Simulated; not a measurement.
# Moving the knobs of a GW run on CuBiSeO (P4/nmm)

Aim: change settings of a G0W0 run on CuBiSeO (P4/nmm) and see what moves.

Method: G0W0 on r2SCAN, plane waves, PAW; PAW set soft_1.

In doubt: one-shot GW on d or f shells is unsure, so the values of those runs are not to be relied on.

### Step 1. Starting point

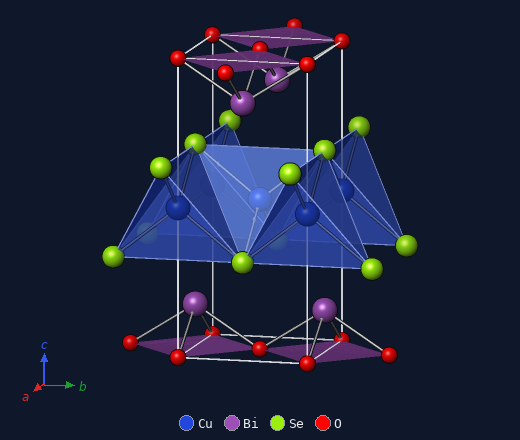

The starting structure, seen slightly off an axis (copper blue, bismuth purple, selenium green, oxygen red). Some periodic images of atoms are drawn too.

Coordinates:

```cif
data_structure
_symmetry_space_group_name_H-M 'P4/nmm:1'
_symmetry_Int_Tables_number 129
_cell_length_a 3.9221
_cell_length_b 3.9221
_cell_length_c 8.9133
_cell_angle_alpha 90.000
_cell_angle_beta 90.000
_cell_angle_gamma 90.000
_cell_volume 137.11
loop_
_atom_site_label
_atom_site_type_symbol
_atom_site_symmetry_multiplicity
_atom_site_Wyckoff_symbol
_atom_site_fract_x
_atom_site_fract_y
_atom_site_fract_z
_atom_site_occupancy
Cu1 Cu 2 b 0.00000 0.00000 0.50000 1
Bi1 Bi 2 c 0.00000 0.50000 0.86006 1
Se1 Se 2 c 0.50000 0.00000 0.67313 1
O1 O 2 a 0.50000 0.50000 0.00000 1
```

Geometry: measured lattice cell, ions relaxed with r2SCAN; the structure entry is the Materials Project's. The runs that relaxed it are not among those shown. Spin-orbit coupling is left out unless a step names it.

### Step 2. The base run: 4×4×2 mesh, 409 empty bands, screening to 120 eV, PAW set soft_1 files

G0W0 replaces the xc potential by the self-energy, built once from these orbitals. Only a window of levels is corrected, while the sums run over the empty bands that the input names. This step takes PAW set soft_1 files.

The input, input.yaml:

```yaml
crystal:
  lattice:
    - [3.9221, 0.0, 0.0]
    - [0.0, 3.9221, 0.0]
    - [0.0, 0.0, 8.9133]
  atoms:
    - { symbol: Cu, position: [0.0, 0.0, 0.5] }
    - { symbol: Cu, position: [0.5, 0.5, 0.5] }
    - { symbol: Bi, position: [0.0, 0.5, 0.8600640328] }
    - { symbol: Bi, position: [0.5, 0.0, 0.1399359672] }
    - { symbol: Se, position: [0.5, 0.0, 0.6731283907] }
    - { symbol: Se, position: [0.0, 0.5, 0.3268716093] }
    - { symbol: O, position: [0.5, 0.5, 0.0] }
    - { symbol: O, position: [0.0, 0.0, 0.0] }
kpoints:
  mp_grid: { grid: [4, 4, 2] }
hamiltonian:
  xc: r2scan
  pseudopotentials: { kind: paw, paw: { folder: soft_1 } }
scf:
  occupations: { method: fixed }
gw:
  n_empty_bands: 409
  ecut_chi: 120
  qp_bands: [v2, c2]
  qp_kpoints: band_edges
  screening: { model: contour_deformation }
```

Started as:

```sh
$ dft run input.yaml --threads 24 --pin off --max-ram 82944MiB --backend cuda --events-out ev --progress --plain --runs-dir out --devices 1 --max-vram 78GiB
```

Numbers of over 12 decimals in the logs are rounded to 6 here.

Output:

```text
GPUs: using 1 of 1 available (devices: 1).
Engine: dft, aarch64-unknown-linux-gnu
Pseudopotentials: kind: paw
Pseudopotential: Cu, paw, valence charge 19, recommended cutoff 500 eV (meta_gga), soft_1/Cu.paw
Pseudopotential: Bi, paw, valence charge 15, recommended cutoff 500 eV (meta_gga), soft_1/Bi.paw
Pseudopotential: Se, paw, valence charge 16, recommended cutoff 500 eV (meta_gga), soft_1/Se.paw
Pseudopotential: O, paw, valence charge 6, recommended cutoff 500 eV (meta_gga), soft_1/O.paw
Functional definition: r2SCAN
  parameter k0 = 0.174
  parameter k1 = 0.065
  parameter a1 = 4.9479
  exchange = r2scan_x(k0 = k0, k1 = k1, a1 = a1)
  correlation = r2scan_c
[...]
Crystal: 8 atoms, lattice volume = 137.112 Å³
Basis set: ecut = 500 eV, 3465 PW (Γ), exchange–correlation on 120×120×288 points (64 copies of the dense FFT grid, shifted against one another)
Bands: 68, of which v1, the nominal top of the filled ones, is band 56 counted from 1 (55 counted from 0)
Symmetry: 16 space group operations
Space group: P4/nmm (ITA 129), of the structure as read, at distance tolerance 5.2e-5 Å
k-points: 12 of 32
Non-local potential: Cu, projectors of the file, l = 0: 3, l = 1: 2, l = 2: 3, l = 3: 1
Non-local potential: Bi, projectors of the file, l = 0: 2, l = 1: 2, l = 2: 2, l = 3: 1
Non-local potential: Se, projectors of the file, l = 0: 2, l = 1: 2, l = 2: 3, l = 3: 1
Non-local potential: O, projectors of the file, l = 0: 2, l = 1: 2, l = 2: 1
PAW form: soft (Blöchl's): semilocal exchange-correlation on the pseudo side does not see the compensation charge
PAW frozen core: Cu, regenerated for the run's functional (the file was generated under x = pbe(κ = 0.804, μ = 0.219515), c = pbe(β = 0.066725))
PAW frozen core: Bi, regenerated for the run's functional (the file was generated under x = pbe(κ = 0.804, μ = 0.219515), c = pbe(β = 0.066725))
PAW frozen core: Se, regenerated for the run's functional (the file was generated under x = pbe(κ = 0.804, μ = 0.219515), c = pbe(β = 0.066725))
PAW frozen core: O, regenerated for the run's functional (the file was generated under x = pbe(κ = 0.804, μ = 0.219515), c = pbe(β = 0.066725))
PAW one-centre angular grid: Cu, 590 points (default); XC on 160 Gauss nodes
PAW one-centre angular grid: Bi, 590 points (default); XC on 160 Gauss nodes
PAW one-centre angular grid: Se, 590 points (default); XC on 160 Gauss nodes
[...]
Initial density: superposition of atomic densities (chi_scale 0.1, normalization cell, long waves 63 % of neutral atoms (reshape's long-wave potential 1.63 eV rms, cloud 2.68 Å wide))
Initial wavefunctions: pseudopotential atomic-orbital guess
[...]
Functional: x = r2scan, c = r2scan; τ floored in thin density (d = 2e-4 eV/Å³)
[...]
SCF iter   4: F=—  HF=-50183.130317 eV  |F-HF|=—  |Δ(HF+E_count)|=   2.35e-1  Δρ=2.16e-2  dr2=5.34e-1  dr2_τ=3.09e-2  ethr=2.34e-3  ⟨swp⟩=2.0  Hψ=1117  notcnv=0  defer=112
SCF iter   5: F=—  HF=-50183.123562 eV  |F-HF|=—  |Δ(HF+E_count)|=   6.75e-3  Δρ=1.08e-2  dr2=9.49e-2  dr2_τ=2.48e-3  ethr=4.76e-4  ⟨swp⟩=2.0  Hψ=1092  notcnv=0  defer=120
SCF iter   6: F=—  HF=-50183.141628 eV  |F-HF|=—  |Δ(HF+E_count)|=   1.81e-2  Δρ=3.64e-3  dr2=2.38e-2  dr2_τ=4.04e-4  ethr=8.47e-5  ⟨swp⟩=2.2  Hψ=1085  notcnv=0  defer=120
[...]
SCF iter  10: F=—  HF=-50183.140519 eV  |F-HF|=—  |Δ(HF+E_count)|=   2.05e-5  Δρ=5.74e-5  dr2=3.80e-6  dr2_τ=6.16e-8  ethr=6.23e-8  ⟨swp⟩=2.0  Hψ=944  notcnv=0  defer=67
[...]
SCF 1 converged in 12 iterations: F = -50183.140519 eV  dr2 = 4.51e-8
[...]
SCF converged after 12 iterations
[...]
--- G₀W₀: contour deformation, 8 samples at zero and on the imaginary axis and 1 off it, 32 q-points, 409 empty bands' worth ---
  eigenvalues of the whole cell's RPA ε∞ on this k-mesh (on a slab, of 1 + 4πα/V) = 11.3945, 19.8645, 19.8645; static W/v taken at q = 0 is 0.057243
  bands read: the sum over 465 bands ends inside a degenerate multiplet in 7 slots, whose members it reads at an even weight; the widest, k=0: bands 465 to 466 (counted from 1) at 1/2 each
  gw.qp_kpoints: band_edges: 10 of 12 stored k-points solved, in 1 pass; an edge of the gap read off the rows below is read off those points alone
    valence top: of the k-points left out ik 8 came nearest to being solved in a further pass, in band 56 (counted from 1, as in the quasiparticle table): it holds the edge there only if its correction is more favourable than any solved in that band by at least 0.823 eV; those differ by 0.128 eV
    conduction bottom: of the k-points left out ik 11 came nearest to being solved in a further pass, in band 57 (counted from 1, as in the quasiparticle table): it holds the edge there only if its correction is more favourable than any solved in that band by at least 1.398 eV; those differ by 0.151 eV
    ik  band        ε_KS         Σx   Σc(E_QP)       V_xc       Z   E_QP_lin       E_QP  E_QP is
     0    55     11.8481   -30.9947     4.5853   -26.4093  0.6941    11.8481    11.8480  root
     0    56     11.8481   -30.9947     4.5853   -26.4093  0.6941    11.8481    11.8480  root
     0    57     12.8093   -11.4220    -3.4502   -14.9672  0.7698    12.9048    12.9043  root
     0    58     13.4583   -10.7809    -3.5905   -14.4525  0.7656    13.5398    13.5394  root
     1    55     12.1668   -31.8015     4.6332   -27.1929  0.6986    12.1913    12.1914  root
     1    56     12.1668   -31.8015     4.6332   -27.1929  0.6986    12.1913    12.1914  root
     1    57     12.7858    -9.6906    -3.8209   -13.5600  0.7757    12.8344    12.8343  root
     1    58     12.9063   -15.8924    -2.4757   -18.5212  0.7547    13.0608    13.0595  root
[...]
10    55     11.0444   -43.6149     8.0010   -35.7419  0.6323    11.1712    11.1724  root
    10    56     11.0444   -43.6149     8.0010   -35.7419  0.6323    11.1712    11.1724  root
    10    57     13.1656   -14.7349    -2.6814   -17.5710  0.7565    13.3217    13.3204  root
    10    58     13.1656   -14.7349    -2.6814   -17.5710  0.7565    13.3217    13.3204  root
```

The job ended after 12 s (1 × NVIDIA GB200 (shared by 2 runs) with 24 threads of Arm Neoverse V2, shared host; peak memory 2.4 GiB).

The column dr2 measures how far the density is from self-consistency, as an energy; F and HF (Harris–Foulkes) agree once it is small.

This step gave:

```yaml
bands_summed: 465
rpa_eps_infinity_on_this_mesh_eigenvalues: 11.39, 19.86, 19.86
plane_waves_in_the_screening_matrix: 419
q_points_in_the_mesh: 32
g0w0_gap_on_the_mesh: 0.6177 eV
k_of_the_valence_top: 0, 0.25, -0.5
k_of_the_conduction_bottom: 0, 0, -0.5
starting_gap_on_the_mesh: 0.5878 eV
z_at_the_valence_top: 0.6996
z_at_the_conduction_bottom: 0.7757
least_direct_g0w0_gap_on_the_computed_points: 0.6429 eV
```

The gap on the mesh goes from 0.59 eV to 0.62 eV, a correction of +0.03 eV. Between the two edge states, bare exchange in place of the xc potential would open the gap by 8.48 eV, and correlation takes back 8.45 eV.

### Step 3. Variant: wider window of levels

Edit input.yaml of step 2 so:

```diff
@@ -22,6 +22,6 @@
 gw:
-  n_empty_bands: 409
-  ecut_chi: 120
-  qp_bands: [v2, c2]
-  qp_kpoints: band_edges
+  n_empty_bands: 311
+  ecut_chi: 100
+  qp_bands: [v6, c6]
+  qp_kpoints: [[0, 0, 0]]
   screening: { model: contour_deformation }
```

Output:

```text
GPUs: using 1 of 1 available (devices: 1).
[...]
Crystal: 8 atoms, lattice volume = 137.112 Å³
Basis set: ecut = 500 eV, 3465 PW (Γ), exchange–correlation on 120×120×288 points (64 copies of the dense FFT grid, shifted against one another)
Bands: 68, of which v1, the nominal top of the filled ones, is band 56 counted from 1 (55 counted from 0)
Symmetry: 16 space group operations
[...]
k-points: 12 of 32
[...]
SCF iter   1: F=—  HF=-50190.386238 eV  |F-HF|=—  |Δ(HF+E_count)|=         —  Δρ=1.01e-1  dr2=4.84e1  dr2_τ=1.03e-1  ethr=3.10e-3  ⟨swp⟩=4.8  Hψ=2478  notcnv=0  defer=115
[...]
SCF iter   6: F=—  HF=-50183.141628 eV  |F-HF|=—  |Δ(HF+E_count)|=   1.81e-2  Δρ=3.64e-3  dr2=2.38e-2  dr2_τ=4.04e-4  ethr=8.47e-5  ⟨swp⟩=2.2  Hψ=1085  notcnv=0  defer=120
[...]
SCF iter  10: F=—  HF=-50183.140519 eV  |F-HF|=—  |Δ(HF+E_count)|=   2.05e-5  Δρ=5.74e-5  dr2=3.80e-6  dr2_τ=6.16e-8  ethr=6.23e-8  ⟨swp⟩=2.0  Hψ=944  notcnv=0  defer=67
[...]
SCF iter  12: F=-50183.140519 eV  HF=-50183.140519 eV  |F-HF|=4.71e-8  |Δ(HF+E_count)|=   4.55e-8  Δρ=5.89e-6  dr2=4.51e-8  dr2_τ=5.60e-9  ethr=8.93e-11  ⟨swp⟩=10.5  Hψ=3712  notcnv=0
SCF 1 converged in 12 iterations: F = -50183.140519 eV  dr2 = 4.51e-8
[...]
NSCF: frozen V_eff on 12 k-points
[...]
G₀W₀ screening: q 1/12
[... further progress lines ...]
SCF converged after 12 iterations
Free energy (F): -50183.140519 eV
[...]
Internal energy: -50183.140519 eV  (E = F + TS)
E sigma→0 (E₀):  -50183.140519 eV
Fermi energy:    12.197941 eV
[...]
--- Band table (eV; the first three rows and the last of 12) ---
  k-point 0: bands = [... 52 lower, 11.0543, 11.4380, 11.8481, 11.8481, 12.8093, 13.4583, 15.7414, 15.7414]
  k-point 1: bands = [... 52 lower, 11.0543, 11.4433, 12.1668, 12.1668, 12.7858, 12.9063, 14.9596, 14.9596]
  k-point 2: bands = [... 52 lower, 11.3722, 11.5982, 11.8531, 12.0166, 14.0265, 14.4486, 14.5919, 15.3284]
  k-point 11: bands = [... 52 lower, 10.4788, 10.4788, 11.2170, 11.2170, 14.1837, 14.1837, 15.0523, 15.0523]
[...]
0    51     10.8258   -40.3857     7.5634   -32.8731  0.6318    10.8763    10.8765  root
     0    52     10.8258   -40.3857     7.5634   -32.8731  0.6318    10.8763    10.8765  root
     0    53     11.0543   -48.0382     8.9274   -39.2621  0.6197    11.2041    11.2057  root
     0    54     11.4380   -28.7268     4.3523   -24.3304  0.6966    11.3938    11.3939  root
     0    55     11.8481   -30.9947     4.5984   -26.4093  0.6948    11.8611    11.8612  root
     0    56     11.8481   -30.9947     4.5984   -26.4093  0.6948    11.8611    11.8612  root
     0    57     12.8093   -11.4220    -3.3967   -14.9672  0.7704    12.9591    12.9578  root
     0    58     13.4583   -10.7809    -3.5271   -14.4525  0.7659    13.6041    13.6028  root
     0    59     15.7414   -12.4805    -3.7444   -16.4742  0.7428    15.9945    15.9906  root
     0    60     15.7414   -12.4805    -3.7444   -16.4742  0.7428    15.9945    15.9906  root
     0    61     16.0919   -11.2795    -3.9213   -15.3645  0.7533    16.2573    16.2557  root
     0    62     16.5965   -10.7881    -4.2100   -15.2796  0.7345    16.8836    16.8780  root
```

Run time: 4.7 s. Hardware: 1 × NVIDIA GB200 (shared by 2 runs) with 24 threads; peak memory 2.1 GiB; 18 s of CPU time.

Absolute levels on the run's own zero. QP, by row:

```
k index  band  KS (eV)  Sigma_x (eV)  Sigma_c (eV)  Vxc (eV)       Z  QP linearised (eV)  QP (eV)  source  doubts
      0    51    10.83        -40.39         7.563    -32.87  0.6318               10.88    10.88    root        
      0    52    10.83        -40.39         7.563    -32.87  0.6318               10.88    10.88    root        
      0    53    11.05        -48.04         8.927    -39.26  0.6197                11.2    11.21    root        
      0    54    11.44        -28.73         4.352    -24.33  0.6966               11.39    11.39    root        
      0    55    11.85        -30.99         4.598    -26.41  0.6948               11.86    11.86    root        
      0    56    11.85        -30.99         4.598    -26.41  0.6948               11.86    11.86    root        
      0    57    12.81        -11.42        -3.397    -14.97  0.7704               12.96    12.96    root        
      0    58    13.46        -10.78        -3.527    -14.45  0.7659                13.6     13.6    root        
      0    59    15.74        -12.48        -3.744    -16.47  0.7428               15.99    15.99    root        
      0    60    15.74        -12.48        -3.744    -16.47  0.7428               15.99    15.99    root        
      0    61    16.09        -11.28        -3.921    -15.36  0.7533               16.26    16.26    root        
      0    62     16.6        -10.79         -4.21    -15.28  0.7345               16.88    16.88    root
```

Against the base:

```
              setting        base      variant
          empty bands         409          311
screening cutoff (eV)         120          100
         levels asked    v2 to c2     v6 to c6
         points asked  band edges  [[0, 0, 0]]
```

### Step 4. What came out

- base: 0.62 eV, 12 s
- wider window of levels: direct gap at the listed points 1.10 eV, 4.7 s

In words: Wider window of levels: only the listed points were computed; the least direct gap there is 1.10 eV, with empty bands, screening cutoff, levels asked and points asked changed against the base. All runs here use a coarse mesh and modest cutoffs; they test settings and are not final values. The 4×4×2 mesh is coarse for this cell (its supercell is 16 Å along the shortest edge). The RPA ε∞ on it, from the r2SCAN start, is 11.39 and 19.86; such meshes misread the long-range screening, most where the gap is narrow. Where an edge is built on 6p states of lead, bismuth or thallium, scalar-relativistic gaps usually stand too wide, by a few tenths to over one eV. With atoms this heavy and so narrow a gap, spin-orbit coupling can invert the bands. These scalar-relativistic gaps are then model values, not to be set against experiment, and a spin-orbit change taken from DFT can't simply be added. A d shell, filled or nearly so, lies near the gap. One-shot GW converges very slowly in bands there, not always from below, and on a semilocal start the gap tends to come out low; starts rich in exact exchange can overshoot instead.

[Paths, hosts, dates, memory and timing lines, banners, echoed tables and standing remarks are left out of the program output.]

[Logs are printed without paths, hosts, clocks, repeated set-up lines and the standing remarks that a program may print on its own settings, such as how far it seeks lower states.]

[Runs of the session that timed out or met a known fault of the program may be left out.]

[Cells called generated may have been cut or substituted from an entry of the Crystallography Open Database or the Materials Project.]

[Hosts, paths, dates, database ids (printed as entryN), source tags and the programs' standing remarks are cut or masked in the printed files.]
